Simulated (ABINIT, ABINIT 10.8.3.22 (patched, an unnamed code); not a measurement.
# A GW run on Na2H6Pt (Fm-3m) in ABINIT, with inputs changed

A base run on Na2H6Pt (Fm-3m), then changed inputs.

Main program and level: ABINIT 10.8.3.22 (patched build); LDA and many-body steps on it, plane waves.

## (1) The structure

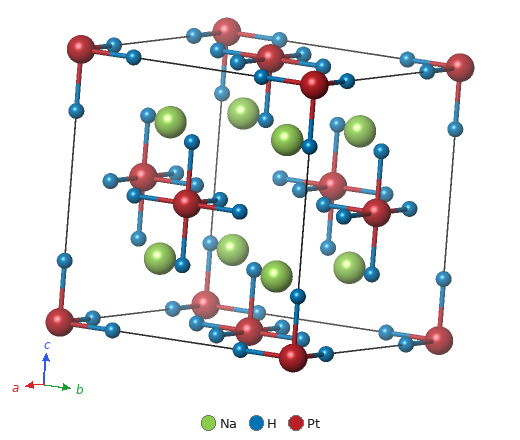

Start, viewed from a free direction; sodium green, hydrogen blue, platinum red. This picture shows the conventional cell, with its axes. Some periodic images of atoms are drawn too.

Coordinates:

```cif
data_structure
_symmetry_space_group_name_H-M 'Fm-3m'
_symmetry_Int_Tables_number 225
_cell_length_a 7.2586
_cell_length_b 7.2586
_cell_length_c 7.2586
_cell_angle_alpha 90.000
_cell_angle_beta 90.000
_cell_angle_gamma 90.000
_cell_volume 382.44
loop_
_atom_site_label
_atom_site_type_symbol
_atom_site_symmetry_multiplicity
_atom_site_Wyckoff_symbol
_atom_site_fract_x
_atom_site_fract_y
_atom_site_fract_z
_atom_site_occupancy
Na1 Na 8 c 0.25000 0.25000 0.75000 1
H1 H 24 e 0.00000 0.00000 0.77446 1
Pt1 Pt 4 a 0.00000 0.00000 0.00000 1
```

The cell and positions are those that the Materials Project relaxed with its own functionals (PBE, PBE+U or r2SCAN), kept fixed. Spin-orbit coupling is left out unless a step names it.

## (2) Screening, 2×2×2 mesh, 84 bands, screening to 114.3 eV

This step: ABINIT 10.8.3.22 (patched build); RPA screening on LDA, plane waves, norm-conserving pseudopotentials.

The RPA dielectric matrix is built and inverted for each q.

Contents of run.abi:

```
acell 3*1.0 Angstrom
rprim 
  0.000000000000 3.629315950000 3.629315950000
  3.629315950000 0.000000000000 3.629315950000
  3.629315950000 3.629315950000 0.000000000000
ntypat 3
znucl 11 1 78
natom 9
typat 1 1 2 2 2 2 2 2 3
xred 
  0.750000000000 0.750000000000 0.750000000000
  0.250000000000 0.250000000000 0.250000000000
  0.774464350000 0.774464350000 0.225535650000
  0.225535650000 0.774464350000 0.225535650000
  0.774464350000 0.225535650000 0.225535650000
  0.225535650000 0.225535650000 0.774464350000
  0.774464350000 0.225535650000 0.774464350000
  0.225535650000 0.774464350000 0.774464350000
  0.000000000000 0.000000000000 0.000000000000
pp_dirpath "pseudos"
pseudos "Na.upf, H.upf, Pt.upf"
ecut 38
ngkpt 2 2 2
nshiftk 1
shiftk 0 0 0
kptopt 1
chksymbreak 0
istwfk *1
occopt 1
irdwfk 1
optdriver 3
nband 84
ecuteps 4.2
inclvkb 2
awtr 1
symchi 1
indata_prefix "in"
outdata_prefix "out"
tmpdata_prefix "tmp"
```

Command:

```console
$ abinit run.abi > log
```

What it wrote:

```text
.Version 10.8.3.22 of ABINIT. v10.8.2 released Aug 2026.

 Symmetries : space group Fm -3 m (#225); Bravais cF (face-center cubic)
[... echo of the input left out ...]
== DATASET  1 ==================================================================
-   mpi_nproc: 1, omp_nthreads: -1 (-1 if OMP is not activated)

--- !DatasetInfo
iteration_state: {dtset: 1, }
dimensions: {natom: 9, nkpt: 3, mband: 84, nsppol: 1, nspinor: 1, nspden: 1, mpw: 7239, }
cutoff_energies: {ecut:  38.0, pawecutdg:  -1.0, }
electrons: {nelect:   4.20000000E+01, charge:   0.00000000E+00, occopt:   1.00000000E+00, tsmear:   1.00000000E-02, }

 SCREENING: Calculation of the susceptibility and dielectric matrices

 Based on a program developped by R.W. Godby, V. Olevano, G. Onida, and L. Reining.
 Incorporated in ABINIT by V. Olevano, G.-M. Rignanese, and M. Torrent.
.Using double precision arithmetic ; gwpc =  8

[... cell and pseudopotentials left out ...]
--------------------------------------------------------------------------------

 ==== K-mesh for the wavefunctions ====
 Number of points in the irreducible wedge :     3
[... list of points left out ...]
 Together with 48 symmetry operations and time-reversal symmetry
 yields     8 points in the full Brillouin Zone.

 ==== Q-mesh for the screening function ====
 Number of points in the irreducible wedge :     3
[... list of points left out ...]
 Together with 48 symmetry operations and time-reversal symmetry
 yields     8 points in the full Brillouin Zone.

 setmesh: FFT mesh size selected  =    36x   36x   36
          total number of points  =        46656

 vcoul_init : cutoff-mode = AUXILIARY_FUNCTION
 q-points for optical limit:   1
     1)      0.000010    0.000020    0.000030

- screening: taking advantage of time-reversal symmetry
- Maximum band index for partially occupied states nbvw = 21
- Remaining bands to be divided among processors   nbcw = 63
- Number of bands treated by each node ~63

 Number of electrons calculated from density =   42.0000; Expected =   42.0000
 average of density, n =  0.065095
 r_s =    1.5421
 omega_plasma =   24.6110 [eV]

 calculating chi0 at frequencies [eV] :
  1    0.000000E+00    0.000000E+00
  2    0.000000E+00    2.461103E+01

--------------------------------------------------------------------------------
  q-point number  1        q = ( 0.000000, 0.000000, 0.000000) [r.l.u.]
--------------------------------------------------------------------------------
[... chi0 elements left out ...]
 For q-point:  0.000010 0.000020 0.000030
  dielectric constant =   4.1050
  dielectric constant without local fields =   5.0990

  Average fulfillment of the sum rule on Im[epsilon] for q-point    1 :     42.85  [%]
[... wings left out ...]
  q-point number  2        q = ( 0.500000, 0.000000, 0.000000) [r.l.u.]
--------------------------------------------------------------------------------
[... chi0 elements left out ...]
  Average fulfillment of the sum rule on Im[epsilon] for q-point    2 :     49.60  [%]

 [... 1 further q-points ...]
```

Wall time 31 s (1 MPI rank of Arm Neoverse V2, shared host); peak memory 0.41 GiB.

Numbers from this step:

| Quantity | Value |
| --- | --- |
| ε∞ with local fields, on this mesh, along the program's q direction | 4.105 |
| the same without local fields | 5.099 |
| plasma frequency | 24.61 eV |
| plane waves in the screening matrix | 283 |

Local fields lower ε∞ by 19 %. On a Γ-centred mesh this coarse the value itself is usually too large, while a short band sum pulls it down.

## (3) Base

The self-energy is evaluated for the states that the input lists, and the levels follow from it, in one-shot runs by the linearised quasiparticle equation.

This step: G0W0 on LDA, plane waves, norm-conserving pseudopotentials.

run.abi, as its differences from that of step 2:

```diff
@@ -30,8 +30,19 @@
 irdwfk 1
-optdriver 3
+optdriver 4
 nband 84
+gwcalctyp 0
+ecutsigx 38
+symsigma 1
+nkptgw 3
+kptgw 
+  0.5000000000 0.0000000000 0.0000000000
+  0.5000000000 0.5000000000 0.0000000000
+  0.0000000000 0.0000000000 0.0000000000
+bdgw 
+  20 23
+  20 23
+  19 24
 ecuteps 4.2
-inclvkb 2
-awtr 1
-symchi 1
+irdscr 1
+ppmodel 1
 indata_prefix "in"
```

Command:

```console
$ abinit run.abi > log
```

What it wrote:

```text
.Version 10.8.3.22 of ABINIT. v10.8.2 released Aug 2026.

 Symmetries : space group Fm -3 m (#225); Bravais cF (face-center cubic)
[... echo of the input left out ...]
== DATASET  1 ==================================================================
-   mpi_nproc: 1, omp_nthreads: -1 (-1 if OMP is not activated)

--- !DatasetInfo
iteration_state: {dtset: 1, }
dimensions: {natom: 9, nkpt: 3, mband: 84, nsppol: 1, nspinor: 1, nspden: 1, mpw: 7239, }
cutoff_energies: {ecut:  38.0, pawecutdg:  -1.0, }
electrons: {nelect:   4.20000000E+01, charge:   0.00000000E+00, occopt:   1.00000000E+00, tsmear:   1.00000000E-02, }

 SIGMA: Calculation of the GW corrections

 Based on a program developped by R.W. Godby, V. Olevano, G. Onida, and L. Reining.
 Incorporated in ABINIT by V. Olevano, G.-M. Rignanese, and M. Torrent.
.Using double precision arithmetic ; gwpc =  8

[... cell and pseudopotentials left out ...]
--------------------------------------------------------------------------------

 ==== K-mesh for the wavefunctions ====
 Number of points in the irreducible wedge :     3
[... list of points left out ...]
 Together with 48 symmetry operations and time-reversal symmetry
 yields     8 points in the full Brillouin Zone.

 ==== Q-mesh for screening function ====
 Number of points in the irreducible wedge :     3
[... list of points left out ...]
 Together with 48 symmetry operations and time-reversal symmetry
 yields     8 points in the full Brillouin Zone.

 vcoul_init : cutoff-mode = AUXILIARY_FUNCTION
 q-points for optical limit:   1
     1)      0.000010    0.000020    0.000030
 setmesh: FFT mesh size selected  =    54x   54x   54
          total number of points  =       157464

 Number of electrons calculated from density =   42.0000; Expected =   42.0000
 average of density, n =  0.065095
 r_s =    1.5421
 omega_plasma =   24.6110 [eV]

 === KS Band Gaps ===
  >>>> For spin  1
   Minimum direct gap =   4.1149 [eV], located at k-point      :   0.5000  0.5000  0.0000
   Fundamental gap    =   3.3410 [eV], Top of valence bands at :   0.5000  0.0000  0.0000
                                       Bottom of conduction at :   0.5000  0.5000  0.0000
 SIGMA fundamental parameters:
 PLASMON POLE MODEL  1
 number of plane-waves for SigmaX                 7239
 number of plane-waves for SigmaC and W            283
 number of plane-waves for wavefunctions          7239
 number of bands                                    84
 number of independent spin polarizations            1
 number of spinorial components                      1
 number of k-points in IBZ                           3
 number of q-points in IBZ                           3
 number of symmetry operations                      48
 number of k-points in BZ                            8
 number of q-points in BZ                            8
 number of frequencies for dSigma/dE                 9
 frequency step for dSigma/dE [eV]                0.25
 number of omega for Sigma on real axis              0
 max omega for Sigma on real axis  [eV]           0.00
 zcut for avoiding poles [eV]                     0.10

 EPSILON^-1 parameters (SCR file):
 dimension of the eps^-1 matrix on file            283
 dimension of the eps^-1 matrix used               283
 number of plane-waves for wavefunctions          7239
 number of bands                                    84
 number of q-points in IBZ                           3
 number of frequencies                               2
 number of real frequencies                          1
 number of imag frequencies                          1

 matrix elements of self-energy operator (all in [eV])

 Perturbative Calculation

--- !SelfEnergy_ee
iteration_state: {dtset: 1, }
kpoint     : [   0.500,    0.000,    0.000, ]
spin       : 1
KS_gap     :    5.659
QP_gap     :    8.051
Delta_QP_KS:    2.392
data: !SigmaeeData |
     Band     E0 <VxcDFT>   SigX SigC(E0)      Z dSigC/dE  Sig(E)    E-E0       E
       20   0.268 -12.043 -14.985   2.049   0.816  -0.225 -12.772  -0.729  -0.461
       21   0.268 -12.043 -14.985   2.049   0.816  -0.225 -12.772  -0.729  -0.461
       22   5.927 -13.071  -8.494  -2.573   0.830  -0.205 -11.408   1.663   7.590
       23   5.927 -13.071  -8.494  -2.573   0.830  -0.205 -11.408   1.663   7.590

--- !SelfEnergy_ee
iteration_state: {dtset: 1, }
kpoint     : [   0.500,    0.500,    0.000, ]
spin       : 1
KS_gap     :    4.115
QP_gap     :    6.401
Delta_QP_KS:    2.286
data: !SigmaeeData |
     Band     E0 <VxcDFT>   SigX SigC(E0)      Z dSigC/dE  Sig(E)    E-E0       E
       20  -0.506 -11.507 -14.575   2.077   0.815  -0.227 -12.314  -0.808  -1.314
       21  -0.506 -11.507 -14.575   2.077   0.815  -0.227 -12.314  -0.808  -1.314
[...]
--- !SelfEnergy_ee
iteration_state: {dtset: 1, }
kpoint     : [   0.000,    0.000,    0.000, ]
spin       : 1
KS_gap     :    5.839
QP_gap     :    8.091
Delta_QP_KS:    2.252
data: !SigmaeeData |
     Band     E0 <VxcDFT>   SigX SigC(E0)      Z dSigC/dE  Sig(E)    E-E0       E
[...]
22   5.910  -9.452  -4.524  -3.161   0.844  -0.184  -7.960   1.492   7.402
       23   7.578 -14.647  -9.643  -2.713   0.820  -0.219 -12.768   1.879   9.458
       24   7.578 -14.647  -9.643  -2.713   0.820  -0.219 -12.768   1.879   9.458

 New Fermi energy :        8.499005E-02 Ha ,    2.312697E+00 eV

 === QP Band Gaps ===
  >>>> For spin  1
   Minimum direct gap =   6.4005 [eV], located at k-point      :   0.5000  0.5000  0.0000
   Fundamental gap    =   5.5480 [eV], Top of valence bands at :   0.5000  0.0000  0.0000
                                       Bottom of conduction at :   0.5000  0.5000  0.0000

== END DATASET(S) ==============================================================
================================================================================

 -outvars: echo values of variables after computation  --------
           etotal      0.0000000000E+00
            nband          84
             nkpt           3
          spgroup         225
 [... the other variables as echoed above ...]

 Calculation completed.
```

Run time: 19 s. Hardware: 1 MPI rank; peak memory 0.35 GiB.

This step gave:

```
G0W0 gap on the points computed              : 5.548 eV
starting gap on the mesh                     : 3.341 eV
k of the valence top                         : 0.5, 0, 0
k of the conduction bottom                   : 0.5, 0.5, 0
Z at the valence top                         : 0.816
Z at the conduction bottom                   : 0.837
least direct G0W0 gap on the computed points : 6.401 eV
```

The gap on the mesh goes from 3.34 eV to 5.55 eV, a correction of +2.21 eV.

## (4) Broadening of the poles

run.abi, as its differences from that of step 3:

```diff
@@ -47,2 +47,3 @@
 ppmodel 1
+zcut 1.0 eV
 indata_prefix "in"
```

Command:

```console
$ abinit run.abi > log
```

What it wrote:

```text
.Version 10.8.3.22 of ABINIT. v10.8.2 released Aug 2026.

 Symmetries : space group Fm -3 m (#225); Bravais cF (face-center cubic)
[... echo of the input left out ...]
== DATASET  1 ==================================================================
-   mpi_nproc: 1, omp_nthreads: -1 (-1 if OMP is not activated)

--- !DatasetInfo
iteration_state: {dtset: 1, }
dimensions: {natom: 9, nkpt: 3, mband: 84, nsppol: 1, nspinor: 1, nspden: 1, mpw: 7239, }
cutoff_energies: {ecut:  38.0, pawecutdg:  -1.0, }
electrons: {nelect:   4.20000000E+01, charge:   0.00000000E+00, occopt:   1.00000000E+00, tsmear:   1.00000000E-02, }

 SIGMA: Calculation of the GW corrections

 Based on a program developped by R.W. Godby, V. Olevano, G. Onida, and L. Reining.
 Incorporated in ABINIT by V. Olevano, G.-M. Rignanese, and M. Torrent.
.Using double precision arithmetic ; gwpc =  8

[... cell and pseudopotentials left out ...]
--------------------------------------------------------------------------------

 ==== K-mesh for the wavefunctions ====
 Number of points in the irreducible wedge :     3
[... list of points left out ...]
 Together with 48 symmetry operations and time-reversal symmetry
 yields     8 points in the full Brillouin Zone.

 ==== Q-mesh for screening function ====
 Number of points in the irreducible wedge :     3
[... list of points left out ...]
 Together with 48 symmetry operations and time-reversal symmetry
 yields     8 points in the full Brillouin Zone.

 vcoul_init : cutoff-mode = AUXILIARY_FUNCTION
 q-points for optical limit:   1
     1)      0.000010    0.000020    0.000030
 setmesh: FFT mesh size selected  =    54x   54x   54
          total number of points  =       157464

 Number of electrons calculated from density =   42.0000; Expected =   42.0000
[...]
Perturbative Calculation

--- !SelfEnergy_ee
iteration_state: {dtset: 1, }
kpoint     : [   0.500,    0.000,    0.000, ]
spin       : 1
KS_gap     :    5.659
QP_gap     :    8.051
Delta_QP_KS:    2.392
data: !SigmaeeData |
     Band     E0 <VxcDFT>   SigX SigC(E0)      Z dSigC/dE  Sig(E)    E-E0       E
       20   0.268 -12.043 -14.985   2.049   0.816  -0.225 -12.772  -0.729  -0.461
       21   0.268 -12.043 -14.985   2.049   0.816  -0.225 -12.772  -0.729  -0.461
       22   5.927 -13.071  -8.494  -2.573   0.830  -0.205 -11.408   1.663   7.590
[...]
--- !SelfEnergy_ee
iteration_state: {dtset: 1, }
kpoint     : [   0.500,    0.500,    0.000, ]
spin       : 1
KS_gap     :    4.115
QP_gap     :    6.401
Delta_QP_KS:    2.286
data: !SigmaeeData |
     Band     E0 <VxcDFT>   SigX SigC(E0)      Z dSigC/dE  Sig(E)    E-E0       E
[...]
--- !SelfEnergy_ee
iteration_state: {dtset: 1, }
kpoint     : [   0.000,    0.000,    0.000, ]
spin       : 1
KS_gap     :    5.839
QP_gap     :    8.091
Delta_QP_KS:    2.251
data: !SigmaeeData |
     Band     E0 <VxcDFT>   SigX SigC(E0)      Z dSigC/dE  Sig(E)    E-E0       E
[...]
23   7.578 -14.647  -9.643  -2.713   0.820  -0.220 -12.769   1.878   9.457
       24   7.578 -14.647  -9.643  -2.713   0.820  -0.220 -12.769   1.878   9.457

 New Fermi energy :        8.499056E-02 Ha ,    2.312711E+00 eV

 === QP Band Gaps ===
  >>>> For spin  1
   Minimum direct gap =   6.4006 [eV], located at k-point      :   0.5000  0.5000  0.0000
   Fundamental gap    =   5.5480 [eV], Top of valence bands at :   0.5000  0.0000  0.0000
                                       Bottom of conduction at :   0.5000  0.5000  0.0000

== END DATASET(S) ==============================================================
================================================================================

 -outvars: echo values of variables after computation  --------
           etotal      0.0000000000E+00
            nband          84
             nkpt           3
          spgroup         225
 [... the other variables as echoed above ...]

 Calculation completed.
```

It took 19 s on 1 MPI rank; peak memory 0.36 GiB.

This step gave:

| Quantity | Value |
| --- | --- |
| G0W0 gap on the points computed | 5.548 eV |
| starting gap on the mesh | 3.341 eV |
| k of the valence top | 0.5, 0, 0 |
| k of the conduction bottom | 0.5, 0.5, 0 |
| Z at the valence top | 0.816 |
| Z at the conduction bottom | 0.837 |
| least direct G0W0 gap on the computed points | 6.401 eV |

Against G0W0 in ABINIT (2×2×2 mesh, 84 bands, screening to 114.3 eV, Godby-Needs plasmon pole), the gap moves by +0.000 eV.

[end of part 1 of 2]

[Paths, hosts, dates, memory and timing lines, banners, echoed tables and standing remarks are left out of the program output.]

[Logs are printed without paths, hosts, clocks, repeated set-up lines and the standing remarks that a program may print on its own settings, such as how far it seeks lower states.]

[Runs of the session that timed out or met a known fault of the program may be left out.]

[Hosts, paths, dates, database ids (printed as entryN), source tags and the programs' standing remarks are cut or masked in the printed files.]

[G0W0 gaps are taken among the corrected bands and points alone; a level outside them can change the order at an edge.]

[Where the unnamed code stands beside ABINIT at settings called matched, ABINIT's density can come from a denser mesh and the files from another edition; pairs whose starting gaps differed by over 0.03 eV were left out, so agreement reads better than it is.]
